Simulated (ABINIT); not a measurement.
# RbCl (Fm-3m): G0W0 with and without spin-orbit coupling

Aim: spinor G0W0 for RbCl (Fm-3m) beside the scalar-relativistic result.

Program: ABINIT 10.8.3. Level of theory: PBE and many-body steps on it, plane waves. Results are calculated unless marked as measured.

## (1) The starting structure

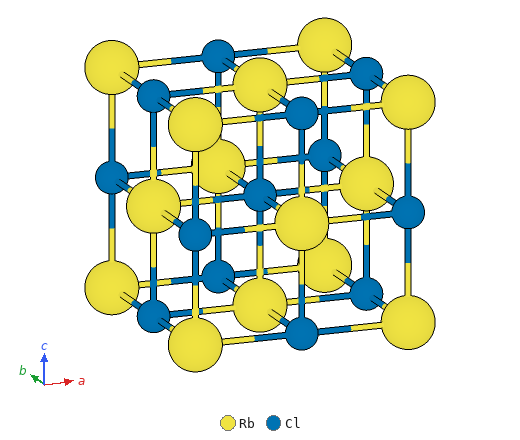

Start, viewed slightly off an axis; rubidium yellow, chlorine blue. This picture shows the conventional cell, with its axes. Some periodic images of atoms are drawn too.

The cell and positions come from the Crystallography Open Database and are kept as given unless a step says otherwise.

## (2) Empty states on the mesh, 4×4×4 mesh, 208 bands

This step: ABINIT 10.8.3; DFT, PBE, plane waves, norm-conserving pseudopotentials.

The sums over transitions need many empty states on a uniform mesh; this step solves for them.

File run.abi:

```
acell 3*1.0 Angstrom
rprim 
  0.000000000000 3.289500000000 3.289500000000
  3.289500000000 0.000000000000 3.289500000000
  3.289500000000 3.289500000000 -0.000000000000
ntypat 2
znucl 37 17
natom 2
typat 1 2
xred 
  0.000000000000 0.000000000000 0.000000000000
  0.500000000000 0.500000000000 0.500000000000
pp_dirpath "pseudos"
pseudos "Rb.upf, Cl.upf"
ecut 25
ngkpt 4 4 4
nshiftk 1
shiftk 0 0 0
kptopt 1
chksymbreak 0
irdden 1
istwfk *1
nband 208
prtvol 0
optdriver 6
gwr_task "HDIAGO"
paral_kgb 0
occopt 1
indata_prefix "in"
outdata_prefix "out"
tmpdata_prefix "tmp"
```

Launch:

```
$ OMP_NUM_THREADS=1 mpirun -n 8 abinit run.abi > log
```

Numbers of over 12 decimals in the logs are rounded to 6 here.

The program printed:

```text
.Version 10.8.3 of ABINIT. v10.8.2 released Aug 2026.

 Symmetries : space group Fm -3 m (#225); Bravais cF (face-center cubic)
[... echo of the input left out ...]
== DATASET  1 ==================================================================
-   mpi_nproc: 8, omp_nthreads: 1 (-1 if OMP is not activated)

--- !DatasetInfo
iteration_state: {dtset: 1, }
dimensions: {natom: 2, nkpt: 8, mband: 208, nsppol: 1, nspinor: 1, nspden: 1, mpw: 2884, }
cutoff_energies: {ecut:  25.0, pawecutdg:  -1.0, }
[...]
Direct band gap semiconductor
 Fundamental gap:     5.003 (eV)
   VBM:    -1.409 (eV) at k: [ 0.0000E+00,  0.0000E+00,  0.0000E+00]
   CBM:     3.594 (eV) at k: [ 0.0000E+00,  0.0000E+00,  0.0000E+00]
 Direct gap:         5.003 (eV) at k: [ 0.0000E+00,  0.0000E+00,  0.0000E+00]

== END DATASET(S) ==============================================================
================================================================================

 -outvars: echo values of variables after computation  --------
           etotal      0.0000000000E+00
            nband         208
             nkpt           8
          spgroup         225
 [... the other variables as echoed above ...]

 Calculation completed.
```

Elapsed: 30 s, on 8 MPI ranks of Intel Xeon Platinum 8259CL at 2.50GHz (Skylake/Cascade Lake), shared host; peak memory 4.1 GiB; 4 min of CPU time.

Numbers from this step:

| Quantity | Value |
| --- | --- |
| gap | 5.003 eV |
| k of the valence top | 0, 0, 0 |
| k of the conduction bottom | 0, 0, 0 |
| least direct gap | 5.003 eV |
| k points computed | 8 |
| lowest point of the top converged band, above the valence top | 106.8149 eV |

On this mesh the gap is 5.003 eV.

The density comes from a self-consistent run that is not shown.

## (3) Screening, 4×4×4 mesh, 200 bands, screening to 179.6 eV

The RPA dielectric matrix is built and inverted for each q.

This step: RPA screening on PBE, plane waves, norm-conserving pseudopotentials.

Edit run.abi of step 2 so:

```diff
@@ -20,10 +20,11 @@
 chksymbreak 0
-irdden 1
 istwfk *1
-nband 208
-prtvol 0
-optdriver 6
-gwr_task "HDIAGO"
-paral_kgb 0
 occopt 1
+irdwfk 1
+optdriver 3
+nband 200
+ecuteps 6.6
+inclvkb 0
+awtr 1
+symchi 1
 indata_prefix "in"
```

The program printed:

```text
.Version 10.8.3 of ABINIT. v10.8.2 released Aug 2026.

 Symmetries : space group Fm -3 m (#225); Bravais cF (face-center cubic)
[... echo of the input left out ...]
== DATASET  1 ==================================================================
-   mpi_nproc: 8, omp_nthreads: 1 (-1 if OMP is not activated)

--- !DatasetInfo
iteration_state: {dtset: 1, }
dimensions: {natom: 2, nkpt: 8, mband: 200, nsppol: 1, nspinor: 1, nspden: 1, mpw: 2884, }
cutoff_energies: {ecut:  25.0, pawecutdg:  -1.0, }
electrons: {nelect:   1.60000000E+01, charge:   0.00000000E+00, occopt:   1.00000000E+00, tsmear:   1.00000000E-02, }

 SCREENING: Calculation of the susceptibility and dielectric matrices

 Based on a program developped by R.W. Godby, V. Olevano, G. Onida, and L. Reining.
 Incorporated in ABINIT by V. Olevano, G.-M. Rignanese, and M. Torrent.
.Using double precision arithmetic ; gwpc =  8

[... cell and pseudopotentials left out ...]
--------------------------------------------------------------------------------

 ==== K-mesh for the wavefunctions ====
 Number of points in the irreducible wedge :     8
[... list of points left out ...]
 Together with 48 symmetry operations and time-reversal symmetry
 yields    64 points in the full Brillouin Zone.

 ==== Q-mesh for the screening function ====
 Number of points in the irreducible wedge :     8
[... list of points left out ...]
 Together with 48 symmetry operations and time-reversal symmetry
 yields    64 points in the full Brillouin Zone.

 setmesh: FFT mesh size selected  =    30x   30x   30
          total number of points  =        27000

 vcoul_init : cutoff-mode = AUXILIARY_FUNCTION
 q-points for optical limit:   1
     1)      0.000010    0.000020    0.000030

- screening: taking advantage of time-reversal symmetry
- Maximum band index for partially occupied states nbvw = 8
- Remaining bands to be divided among processors   nbcw = 192
- Number of bands treated by each node ~24

 Number of electrons calculated from density =   16.0000; Expected =   16.0000
 average of density, n =  0.033305
 r_s =    1.9281
 omega_plasma =   17.6038 [eV]

 calculating chi0 at frequencies [eV] :
  1    0.000000E+00    0.000000E+00
  2    0.000000E+00    1.760384E+01

--------------------------------------------------------------------------------
  q-point number  1        q = ( 0.000000, 0.000000, 0.000000) [r.l.u.]
--------------------------------------------------------------------------------
[... chi0 elements left out ...]
 For q-point:  0.000010 0.000020 0.000030
  dielectric constant =   2.3298
  dielectric constant without local fields =   2.8370

  Average fulfillment of the sum rule on Im[epsilon] for q-point    1 :     86.89  [%]
[... wings left out ...]
  q-point number  2        q = ( 0.250000, 0.000000, 0.000000) [r.l.u.]
--------------------------------------------------------------------------------
[... chi0 elements left out ...]
  Average fulfillment of the sum rule on Im[epsilon] for q-point    2 :     90.95  [%]

 [... 6 further q-points ...]
```

Elapsed: 53 s, on 8 MPI ranks; peak memory 1.7 GiB; 7 min of CPU time.

This step gave:

* ε∞ with local fields, on this mesh, along the program's q direction: 2.330
* the same without local fields: 2.837
* plasma frequency: 17.60 eV
* plane waves in the screening matrix: 387

Local fields lower ε∞ by 18 %.

## (4) Scalar-relativistic

The self-energy is evaluated for the states that the input lists, and the levels follow from it, in one-shot runs by the linearised quasiparticle equation.

This step: G0W0 on PBE, plane waves, norm-conserving pseudopotentials.

Edit run.abi of step 3 so:

```diff
@@ -23,8 +23,15 @@
 irdwfk 1
-optdriver 3
+optdriver 4
 nband 200
+gwcalctyp 0
+ecutsigx 25
+symsigma 1
+nkptgw 1
+kptgw 
+  0.0000000000 0.0000000000 0.0000000000
+bdgw 
+  6 12
 ecuteps 6.6
-inclvkb 0
-awtr 1
-symchi 1
+irdscr 1
+ppmodel 1
 indata_prefix "in"
```

The program printed:

```text
.Version 10.8.3 of ABINIT. v10.8.2 released Aug 2026.

 Symmetries : space group Fm -3 m (#225); Bravais cF (face-center cubic)
[... echo of the input left out ...]
== DATASET  1 ==================================================================
-   mpi_nproc: 8, omp_nthreads: 1 (-1 if OMP is not activated)

--- !DatasetInfo
iteration_state: {dtset: 1, }
dimensions: {natom: 2, nkpt: 8, mband: 200, nsppol: 1, nspinor: 1, nspden: 1, mpw: 2884, }
cutoff_energies: {ecut:  25.0, pawecutdg:  -1.0, }
electrons: {nelect:   1.60000000E+01, charge:   0.00000000E+00, occopt:   1.00000000E+00, tsmear:   1.00000000E-02, }

 SIGMA: Calculation of the GW corrections

 Based on a program developped by R.W. Godby, V. Olevano, G. Onida, and L. Reining.
 Incorporated in ABINIT by V. Olevano, G.-M. Rignanese, and M. Torrent.
.Using double precision arithmetic ; gwpc =  8

[... cell and pseudopotentials left out ...]
--------------------------------------------------------------------------------

 ==== K-mesh for the wavefunctions ====
 Number of points in the irreducible wedge :     8
[... list of points left out ...]
 Together with 48 symmetry operations and time-reversal symmetry
 yields    64 points in the full Brillouin Zone.

 ==== Q-mesh for screening function ====
 Number of points in the irreducible wedge :     8
[... list of points left out ...]
 Together with 48 symmetry operations and time-reversal symmetry
 yields    64 points in the full Brillouin Zone.

 vcoul_init : cutoff-mode = AUXILIARY_FUNCTION
 q-points for optical limit:   1
     1)      0.000010    0.000020    0.000030
 setmesh: FFT mesh size selected  =    40x   40x   40
          total number of points  =        64000

 Number of electrons calculated from density =   16.0000; Expected =   16.0000
 average of density, n =  0.033305
 r_s =    1.9281
 omega_plasma =   17.6038 [eV]

 === KS Band Gaps ===
  >>>> For spin  1
   Minimum direct gap =   5.0027 [eV], located at k-point      :   0.0000  0.0000  0.0000
   Fundamental gap    =   5.0027 [eV], Top of valence bands at :   0.0000  0.0000  0.0000
                                       Bottom of conduction at :   0.0000  0.0000  0.0000
 SIGMA fundamental parameters:
 PLASMON POLE MODEL  1
 number of plane-waves for SigmaX                 2837
 number of plane-waves for SigmaC and W            387
 number of plane-waves for wavefunctions          2837
 number of bands                                   200
 number of independent spin polarizations            1
 number of spinorial components                      1
 number of k-points in IBZ                           8
 number of q-points in IBZ                           8
 number of symmetry operations                      48
 number of k-points in BZ                           64
 number of q-points in BZ                           64
 number of frequencies for dSigma/dE                 9
 frequency step for dSigma/dE [eV]                0.25
 number of omega for Sigma on real axis              0
 max omega for Sigma on real axis  [eV]           0.00
 zcut for avoiding poles [eV]                     0.10

 EPSILON^-1 parameters (SCR file):
 dimension of the eps^-1 matrix on file            387
 dimension of the eps^-1 matrix used               387
 number of plane-waves for wavefunctions          2837
 number of bands                                   200
 number of q-points in IBZ                           8
 number of frequencies                               2
 number of real frequencies                          1
 number of imag frequencies                          1

 matrix elements of self-energy operator (all in [eV])

 Perturbative Calculation

--- !SelfEnergy_ee
iteration_state: {dtset: 1, }
kpoint     : [   0.000,    0.000,    0.000, ]
spin       : 1
KS_gap     :    5.003
QP_gap     :    7.749
Delta_QP_KS:    2.747
data: !SigmaeeData |
     Band     E0 <VxcDFT>   SigX SigC(E0)      Z dSigC/dE  Sig(E)    E-E0       E
        6  -1.409 -14.024 -18.548   1.887   0.805  -0.242 -16.148  -2.123  -3.532
        7  -1.409 -14.024 -18.548   1.887   0.805  -0.242 -16.148  -2.123  -3.532
        8  -1.409 -14.024 -18.548   1.887   0.805  -0.242 -16.148  -2.123  -3.532
        9   3.594  -6.590  -3.001  -2.877   0.874  -0.144  -5.967   0.623   4.217
       10   6.578  -7.734  -3.429  -2.919   0.871  -0.148  -6.527   1.207   7.786
       11   6.578  -7.734  -3.429  -2.919   0.871  -0.148  -6.527   1.207   7.786
       12   6.578  -7.734  -3.429  -2.919   0.871  -0.148  -6.527   1.207   7.786

== END DATASET(S) ==============================================================
================================================================================

 -outvars: echo values of variables after computation  --------
           etotal      0.0000000000E+00
            nband         200
             nkpt           8
          spgroup         225
 [... the other variables as echoed above ...]

 Calculation completed.
```

It took 19 s on 8 MPI ranks; peak memory 2.1 GiB; 2.5 min of CPU time.

Numbers from this step:

```yaml
g0w0_gap_on_the_points_computed: 7.749 eV
starting_gap_on_the_mesh: 5.003 eV
k_of_the_valence_top: 0, 0, 0
k_of_the_conduction_bottom: 0, 0, 0
z_at_the_valence_top: 0.805
z_at_the_conduction_bottom: 0.874
least_direct_g0w0_gap_on_the_computed_points: 7.749 eV
```

The gap on the mesh goes from 5.00 eV to 7.75 eV, a correction of +2.75 eV.

## (5) Empty states on the mesh, 4×4×4 mesh, 440 bands

This step: DFT, PBE with spin-orbit coupling, plane waves, norm-conserving pseudopotentials.

Edit run.abi of step 4 so:

```diff
@@ -15,2 +15,3 @@
 ecut 25
+nspinor 2
 ngkpt 4 4 4
@@ -20,18 +21,10 @@
 chksymbreak 0
+iscf -2
+irdden 1
 istwfk *1
-occopt 1
-irdwfk 1
-optdriver 4
-nband 200
-gwcalctyp 0
-ecutsigx 25
-symsigma 1
-nkptgw 1
-kptgw 
-  0.0000000000 0.0000000000 0.0000000000
-bdgw 
-  6 12
-ecuteps 6.6
-irdscr 1
-ppmodel 1
+nband 440
+nbdbuf 40
+tolwfr 1e-09
+nstep 60
+prtvol 0
 indata_prefix "in"
```

The program printed:

```text
.Version 10.8.3 of ABINIT. v10.8.2 released Aug 2026.

 Symmetries : space group Fm -3 m (#225); Bravais cF (face-center cubic)
[... echo of the input left out ...]
== DATASET  1 ==================================================================
-   mpi_nproc: 8, omp_nthreads: 1 (-1 if OMP is not activated)

--- !DatasetInfo
iteration_state: {dtset: 1, }
dimensions: {natom: 2, nkpt: 8, mband: 440, nsppol: 1, nspinor: 2, nspden: 1, mpw: 2884, }
cutoff_energies: {ecut:  25.0, pawecutdg:  -1.0, }
[...]
4.21810    4.21811    4.23832    4.23838    4.24254    4.24255    4.24256    4.24257
   4.24261    4.24290    4.25289    4.25320    4.27590    4.27628    4.28484    4.28590
 prteigrs : prtvol=0 or 1, do not print more k-points.

== END DATASET(S) ==============================================================
================================================================================

 -outvars: echo values of variables after computation  --------
            nband         440
             nkpt           8
          spgroup         225
 [... the other variables as echoed above ...]

 Calculation completed.
```

Run time: 7 min. Hardware: 8 MPI ranks; peak memory 0.95 GiB.

Numbers from this step:

```
gap                                                           : 4.958 eV
k of the valence top                                          : 0, 0, 0
k of the conduction bottom                                    : 0, 0, 0
least direct gap                                              : 4.958 eV
k points computed                                             : 8
lowest point of the top converged band, above the valence top : 106.7696 eV
```

On this mesh the gap is 4.958 eV.

The density comes from a self-consistent run that is not shown, made with spin-orbit coupling and fully relativistic files.

[end of part 1 of 2]

[Paths, hosts, dates, memory and timing lines, banners, echoed tables and standing remarks are left out of the program output.]

[Logs are printed without paths, hosts, clocks, repeated set-up lines and the standing remarks that a program may print on its own settings, such as how far it seeks lower states.]

[Runs of the session that timed out or met a known fault of the program may be left out.]

[Hosts, paths, dates, database ids (printed as entryN), source tags and the programs' standing remarks are cut or masked in the printed files.]

[G0W0 gaps are taken among the corrected bands and points alone; a level outside them can change the order at an edge.]

[Where the unnamed code stands beside ABINIT at settings called matched, ABINIT's density can come from a denser mesh and the files from another edition; pairs whose starting gaps differed by over 0.03 eV were left out, so agreement reads better than it is.]
